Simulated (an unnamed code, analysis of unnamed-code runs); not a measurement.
# SiO2 (P3_121): V_Si-H, q = +1, part 2 of 2

Wanted: the geometry of V_Si-H at charge +1 in SiO2 (P3_121), and the states that it brings. We take a cell of 72 host atoms with 1 Si taken out and 1 H put in.

unnamed code; plane-wave PAW DFT, PBE; relaxation and single points of a defect supercell at fixed charge in a uniform background.

So far: The structure; Relaxing the atoms, PBE.

**2. Relaxing the atoms, PBE (continued)**

Level of this step: plane-wave PAW DFT, PBE; relaxation of all atoms of a defect supercell at fixed charge in a uniform background; PAW set soft_1 (unnamed code).

Relaxation path:

```tsv
step	energy less that of the first step (eV)	largest force component (eV/Å)
1	0.0000	3.6707
2	-1.5074	2.4209
3	-2.5744	0.9039
4	-2.7973	0.7366
5	-2.8288	0.9759
6	-2.8460	0.2799
7	-2.8556	0.0835
8	-2.8679	0.1133
9	-2.8790	0.1958
10	-2.8857	0.1443
11	-2.8911	0.1377
12	-2.8939	0.0934
13	-2.8951	0.0787
14	-2.8932	0.0911
15	-2.8966	0.0232
16	-2.8971	0.0267
17	-2.8973	0.0113
18	-2.8975	0.0061
```

Relaxation step 14 was tried and not accepted.

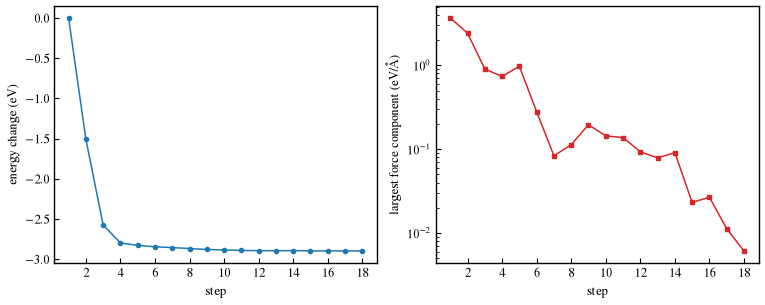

Energy and largest force along the relaxation.

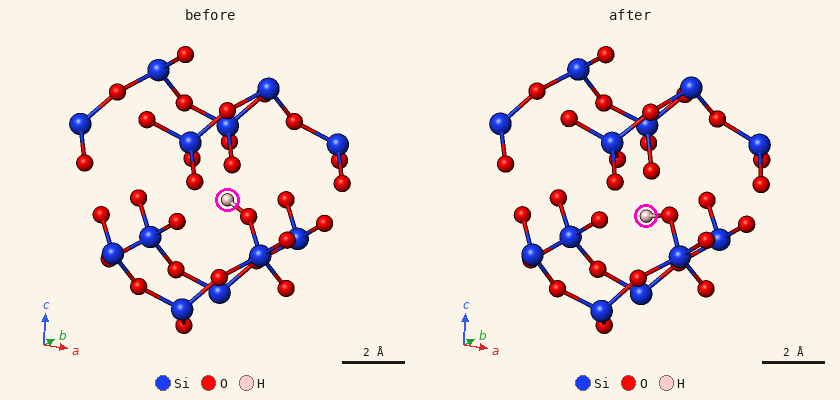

Before and after: the atoms that start within 5 Å of the centre. H72, which moves most, is ringed if it is among them.

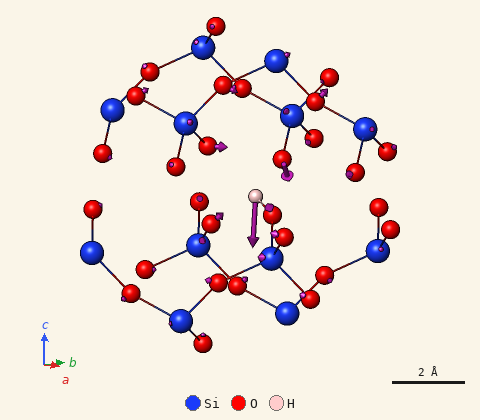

Displacements in the relaxation from the typed sites near the centre, exaggerated, the mean shift taken out; the longest in the cell stands for 0.52 Å.

The atoms that moved most (Å, from the sites as typed, ahead of the random displacement, the mean shift of all atoms taken out):

```tsv
atom	dx	dy	dz	length
H72	-0.062	0.009	-0.521	0.525
O13	-0.214	0.169	-0.220	0.351
O15	0.111	0.111	-0.002	0.157
O50	-0.009	0.095	0.088	0.130
O9	0.066	-0.068	0.084	0.126
O4	-0.011	0.092	0.073	0.118
O39	0.011	-0.104	0.031	0.109
O70	0.065	0.034	-0.074	0.104
```

The largest force component ends at 0.0061 eV/Å, within the tolerance of 0.01 eV/Å. The energy fell by 2.90 eV, counted from the randomly displaced start.

Neighbours of the ideal centre at the end:

```tsv
atom	distance (Å)
H72	0.936
O4	1.556
O15	1.563
O9	1.640
O13	1.776
Si2	3.138
Si37	3.139
Si11	3.146
Si29	3.159
```

Neighbours of the added atoms: H72: O9 1.00, O4 1.71, O13 2.25 Å.

**3. Single point**

This run also reports how far each state near the gap is spread, and the spin density at the nuclei.

qp1_M2.point/input.yaml reads:

```yaml
crystal:
  checkpoint: "../qp1_M2.relax_smeared.run"
  host: checkpoint
total_charge: 1
basis:
  ecutwfc: 420
  xc_grid: 2
hamiltonian:
  xc: pbe
  pseudopotentials: { kind: paw, paw: { folder: soft_1 } }
kpoints:
  mp_grid: { grid: [1, 1, 1] }
magnetization:
  spin_polarized: true
  initial_magnetization: 2
  spin_locking: { lock_magnetization: hard }
scf:
  occupations: { method: fermi_dirac, width: 0.01 }
  max_iter: 60
output:
  forces: true
  eigenvalues: true
  charged_corrections:
    epsilon: [2.49, 2.49, 2.52]
    static_epsilon: [4.64, 4.64, 4.86]
    defect_position: [0.261765, 0.261765, 0.5]
  eigenstates: { localisation: true }
  populations: true
  efg: {}
  band_densities: [{ bands: [v1, v1] }, { bands: [c1, c1] }]
  write_density: true
  write_potential: true
  volumetric_format: npy
  elf: true
checkpoint:
  read: "../qp1_M2.relax_smeared.run"
  write: "../qp1_M2.point.run"
  compress: false
  write_wavefunctions: false
  write_every: 100000
```

Command:

```sh
$ dft run input.yaml --threads 4 --pin off --max-ram 7536MiB --backend cpu --events-out ev --progress --plain --runs-dir out
```

Numbers of over 12 decimals in the logs are rounded to 6 here.

Output:

```text
[...]
crystal.checkpoint: the structure is that of <dir>, a `relax` run, at its step 18: its result, under pbe at a charge of 1 e; 72 atoms read, 0 with a starting moment; crystal.structure_sha256 for this input is
[...]
Crystal: 72 atoms, lattice volume = 962.188 Å³
Basis set: ecut = 420 eV, 18793 PW (Γ), exchange–correlation on 144×144×150 points (8 copies of the dense FFT grid, shifted against one another)
Bands: 263, of which v1, the nominal top of the filled ones, is band 190 counted from 1 (189 counted from 0)
Symmetry: 1 space group operations
[...]
k-points: 1
[...]
Stability of the state it starts from, as read at its close in the collinear treatment: not read negative (Ritz values of 1 − χ₀K, real part plus size of imaginary part, from 0.90 to 0.98, by its mixing steps under no symmetry); [...]
Starting moments: Σ|m| = 2 μB on 72 of 72 sites; this step starts from the density that it was given
[...]
SCF iter   1: F=—  HF=-41947.513959 eV  |F-HF|=—  |Δ(HF+E_count)|=         —  Δρ=1.63e-6 (↑9.93e-7 ↓1.63e-6)  dr2=3.55e-8  dr2_m=6.76e-9  M=2.000 μB ∫|m|=3.814 μB  β_m=0.30  ethr=2.98e-11  ⟨swp⟩=3.5  Hψ=1255  notcnv=0
[...]
SCF iter   2: F=-41947.513959 eV  HF=-41947.513959 eV  |F-HF|=9.08e-9  |Δ(HF+E_count)|=   1.35e-9  Δρ=1.14e-6 (↑7.65e-7 ↓1.14e-6)  dr2=1.79e-8  dr2_m=4.67e-9  M=2.000 μB ∫|m|=3.814 μB  ethr=9.35e-12  ⟨swp⟩=8.0  Hψ=2970  notcnv=0
SCF 1 converged in 2 iterations: F = -41947.513959 eV  dr2 = 1.79e-8
[...]
SCF converged after 2 iterations
[...]
Magnetization: 2.0000 μB (191.0000 up, 189.0000 down)
Absolute magnetization: 3.8350 μB (∫|ρ↑−ρ↓|, with the PAW one-centre terms)
[...]
Per-site moments (μB) at R_I (Å): [(-7.340264400151463e-5, 0.669942), (-0.00315012, 0.666394), (-3.511716549826626e-5, 0.670381), [... 69 left out ...]
Free energy (F): -41947.513959 eV
[...]
Internal energy: -41947.513959 eV  (E = F + TS)
E sigma→0 (E₀):  -41947.513959 eV
Entropy (-TS):   -0.000000 eV (-0.000 meV/atom)
Fermi energy:    1.886376 (↑ 2.044797, ↓ 1.883019) eV
[...]
--- Forces (eV/Å), atoms counted from 1 ---
  atom   1  Si     0.00116415     0.00375763    -0.00273787
  atom   2  Si    -0.00166879    -0.00348997     0.00163343
  [... 1 atom left out ...]
  atom   4  O     -0.00602564    -0.00062234    -0.00197597
  [... 4 atoms left out ...]
  atom   9  O      0.00086271     0.00017922     0.00001469
  [... 1 atom left out ...]
  atom  11  Si     0.00172990     0.00138610     0.00025197
  [... 1 atom left out ...]
  atom  13  O      0.00196991    -0.00028098     0.00162807
  atom  14  O      0.00075954     0.00097783    -0.00121734
  atom  15  O     -0.00049636     0.00151747    -0.00120289
  [... 13 atoms left out ...]
  atom  29  Si    -0.00126659    -0.00001215    -0.00200937
  [... 7 atoms left out ...]
  atom  37  Si     0.00120554    -0.00083964     0.00521367
  [... 34 atoms left out ...]
  atom  72  H      0.00487482    -0.00067815     0.00018784
  max |Σ_I F_I| component: 3.80e-5 eV/Å
--- PAW observables at the nuclei: V_zz in 10²¹ V/m², potentials from the cell's mean, atoms counted from 1 ---
  [... 2 lines on atoms farther from the defect left out ...]
  atom   2  Si V_zz =    -0.948424   η = 0.9819   by run symmetry: allowed
            electrostatic potential = -1353.764709 V   contact ρ = 12867.565209 e/Å³   contact ρ_s (e/Å³): all electrons -0.291123, valence -0.292856
  [... 2 lines on atoms farther from the defect left out ...]
  atom   4  O  V_zz =   +12.083209   η = 0.3725   by run symmetry: allowed
[...]
atom   9  O  V_zz =    -7.495213   η = 0.9857   by run symmetry: allowed
[...]
atom  11  Si V_zz =    +1.265412   η = 0.6743   by run symmetry: allowed
[...]
atom  13  O  V_zz =   +17.036975   η = 0.4398   by run symmetry: allowed
[...]
atom  14  O  V_zz =    +9.630104   η = 0.1593   by run symmetry: allowed
[...]
atom  15  O  V_zz =    -8.092652   η = 0.6046   by run symmetry: allowed
[...]
atom  29  Si V_zz =    +2.402628   η = 0.4746   by run symmetry: allowed
[...]
atom  37  Si V_zz =    -0.875196   η = 0.5562   by run symmetry: allowed
[...]
atom  72  H  V_zz =    +3.146795   η = 0.0404   by run symmetry: allowed
[...]
F Makov-Payne    = n/a  (the rows are of the electrons' constant alone; dft place-levels tells what screens the charge)
[...]
--- Band table (eV) ---
[...]
--- Löwdin populations: 72 sites ---
  site symbol       q [e]    m [muB]
     0     Si      2.2614    -0.0003
     1     Si      2.2691    -0.0233
  [... 1 atom left out ...]
     3      O      6.3836     0.9282
  [... 4 atoms left out ...]
     8      O      6.5653     0.2897
  [... 1 atom left out ...]
    10     Si      2.2661    -0.0277
  [... 1 atom left out ...]
    12      O      6.3769    -0.5793
    13      O      6.7362    -0.0055
    14      O      6.3330     1.0235
  [... 13 atoms left out ...]
    28     Si      2.2631     0.0181
  [... 7 atoms left out ...]
    36     Si      2.2664    -0.0077
  [... 34 atoms left out ...]
    71      H      0.5868    -0.0084
  spilling = 0.013306 (of n_electrons = 380.000000)
--- Band densities, each state counted as filled ---
  window                                       electrons  max residual (eV)  cut levels
  bands: [v1, v1]                    1.000000 + 1.000000             4.1e-5           1
  bands: [c1, c1]                    1.000000 + 1.000000             7.2e-5           0
```

Wall time 17 s (4 threads of Arm Neoverse V1, shared host); peak memory 1.6 GiB; 65 s of CPU time.

States next to the filling edge at the first k-point, on the run's own zero (eigenstates.tsv). The participation number counts the atoms that a state is spread over, of 72; bands count from 0.

```tsv
spin	band	energy (eV)	occupation	participation	largest share on	share
down	183	1.617	1.00	32.2	O61	0.08
down	184	1.621	1.00	23.0	O60	0.10
down	185	1.645	1.00	22.2	O4	0.10
down	186	1.693	1.00	28.3	O17	0.08
down	187	1.705	1.00	30.6	O5	0.07
down	188	1.737	1.00	26.5	O69	0.09
down	189	2.029	0.00	3.7	O15	0.45
down	190	2.170	0.00	3.2	O15	0.50
down	191	2.252	0.00	2.5	O4	0.60
down	192	7.503	0.00	69.2	O34	0.02
down	193	9.291	0.00	55.7	O34	0.04
up	185	1.593	1.00	21.5	O35	0.10
up	186	1.608	1.00	31.9	O60	0.07
up	187	1.618	1.00	26.1	O13	0.09
up	188	1.700	1.00	33.5	O70	0.05
up	189	1.701	1.00	32.0	O24	0.06
up	190	1.736	1.00	27.6	O57	0.08
up	191	2.353	0.00	1.9	O13	0.71
up	192	7.487	0.00	69.4	O34	0.02
up	193	9.262	0.00	57.2	O34	0.03
up	194	9.407	0.00	56.1	O62	0.03
up	195	9.553	0.00	50.8	O32	0.03
```

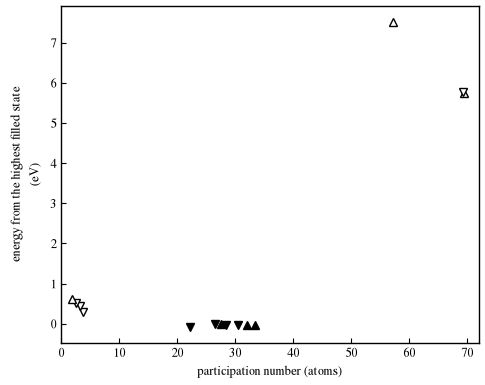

States next to the filling edge at the first k-point: energy against spread. Filled marks are occupied, open marks empty; triangles up and down are the spins.

Under PBE at the zone centre alone, the highest filled state is spin down, spread over 27 of 72 atoms, and the lowest empty one, 0.29 eV above it, is spin down, spread over 4 of 72 atoms.

Löwdin populations of the atoms near the centre, and their excess over far atoms of the same element, which can also hold differences between inequivalent host sites (the log counts sites from 0):

```tsv
atom	distance from the centre (Å)	electrons	excess
H72	0.94	0.587	-
O4	1.56	6.384	-0.365
O15	1.56	6.333	-0.416
O9	1.64	6.565	-0.183
O13	1.78	6.377	-0.372
Si2	3.14	2.269	0.008
Si37	3.14	2.266	0.005
Si11	3.15	2.266	0.005
```

The largest moments in the atoms' spheres: O15 0.77, O4 0.69, O13 -0.41, O33 -0.13, O9 0.11, O16 0.09 μB.

Isotropic hyperfine couplings from the contact spin densities (Fermi contact term with core polarisation, no dipolar part), the largest:

```tsv
atom	isotope	distance from the centre (Å)	contact spin density (e/Å³)	A (MHz)
Si11	29Si	3.15	-0.369	24.3
O4	17O	1.56	0.513	-23.0
Si2	29Si	3.14	-0.291	19.2
Si29	29Si	3.16	0.259	-17.1
O15	17O	1.56	0.352	-15.8
O9	17O	1.64	0.298	-13.4
H72	1H	0.94	-0.0232	-7.7
O43	17O	4.19	0.125	-5.6
Si37	29Si	3.14	-0.0654	4.3
O32	17O	4.21	0.0904	-4.1
```

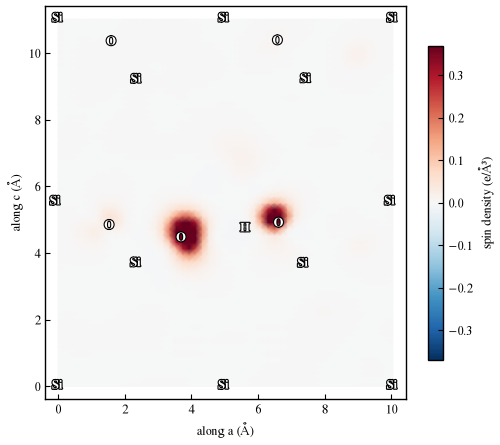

Spin density in the ac plane at fractional y = 0.262, through the centre, with atoms of Si and O and H within 0.45 Å of it.

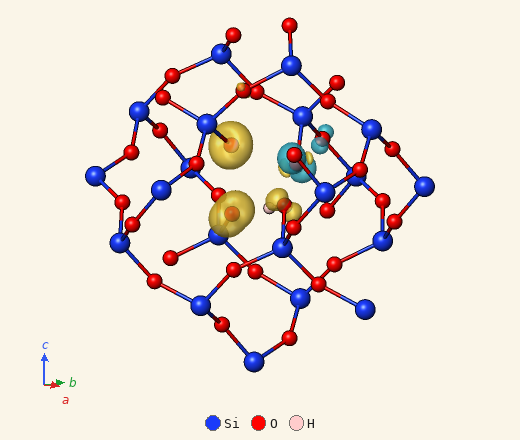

Surfaces of spin density = ±0.22 e/Å³, which hold about 50 % of the integral of its size. The two colours are the two signs. Atoms within 5.5 Å of the centre are drawn.

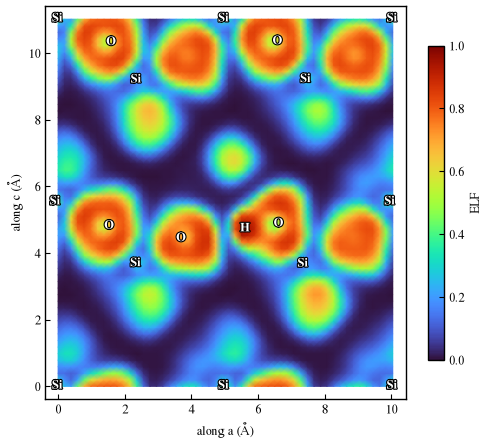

ELF in the ac plane at fractional y = 0.262, through the centre, with atoms of Si and O and H within 0.45 Å of it. It is the smooth field of the valence electrons, not physical close to the nuclei.

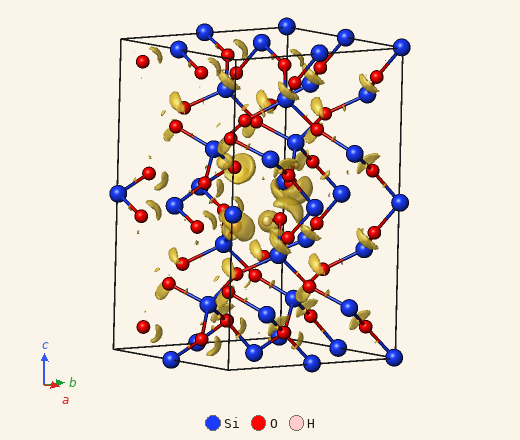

Surface of ELF = 0.85. Bonds to atoms that aren't drawn are left out.

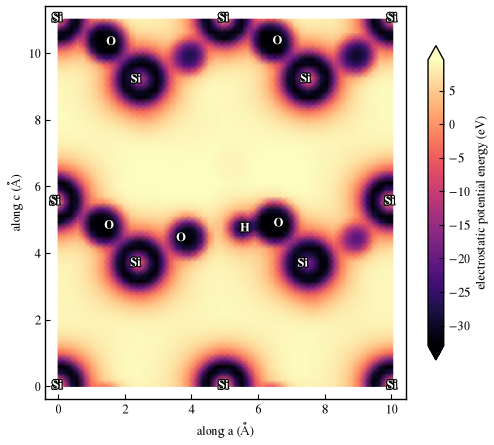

Electrostatic potential energy in the ac plane at fractional y = 0.262, through the centre, with atoms of Si and O and H within 0.45 Å of it. With pseudopotentials it is smooth inside the atoms' cores, unlike the true potential.

**4. Outcome**

```
charge                                                                 : +1
total moment                                                           : 2.00 μB, locked in the input
energy over the lowest state of this charge, uncorrected               : 1.20 eV
energy gained in the first finished relaxation of this state as set up : 2.90 eV, from the start as set up
largest displacement from the places given at the start                : 0.52 Å
atoms nearest to the centre                                            : H 0.94, O 1.56, O 1.56, O 1.64, O 1.78, Si 3.14, Si 3.14, Si 3.15, Si 3.16 Å
highest filled state at the first k-point                              : spin down, spread over 27 of 72 atoms
lowest empty state at the first k-point                                : 0.29 eV above it, spin down, spread over 4 of 72 atoms
largest moment in an atom's sphere                                     : 0.77 μB on O15; 1 other comes within a tenth of that
largest contact hyperfine coupling                                     : 24 MHz (29Si, Si11)
```

At charge +1 the cell relaxes by 2.90 eV from its start (a figure that depends in part on that start) in its first finished relaxation; after the last one (PBE) atoms stand up to 0.52 Å from the places given at the start; at the first k-point the highest filled state is spread over 27 of 72 atoms and the lowest empty one lies 0.29 eV above it. Another run of this charge, with another spin or start, lies 1.20 eV lower under PBE at the zone centre alone, so this is not the ground state. The energy fell by 2.897 eV from the randomly displaced start; against the sites as typed, H72 ends farthest off, by 0.52 Å, once the mean shift is taken out. What this leaves open: sampling at the zone centre alone can move energies of charged and open-shell states by tenths of an eV or more in cells of this size; PBE makes the gap too small and tends to spread out bound carriers.

[Logs are printed without paths, hosts, clocks, repeated set-up lines and the standing remarks that a program may print on its own settings, such as how far it seeks lower states.]

[Hosts, paths, dates, database ids (printed as entryN), source tags and the programs' standing remarks are cut or masked in the printed files.]

[A defect's name tells the site on which it was built; relaxed atoms can leave that site.]

[For some hosts the program warned that the k-mesh of the response run may be too coarse for force constants and the static dielectric constant; such warnings are not shown here.]
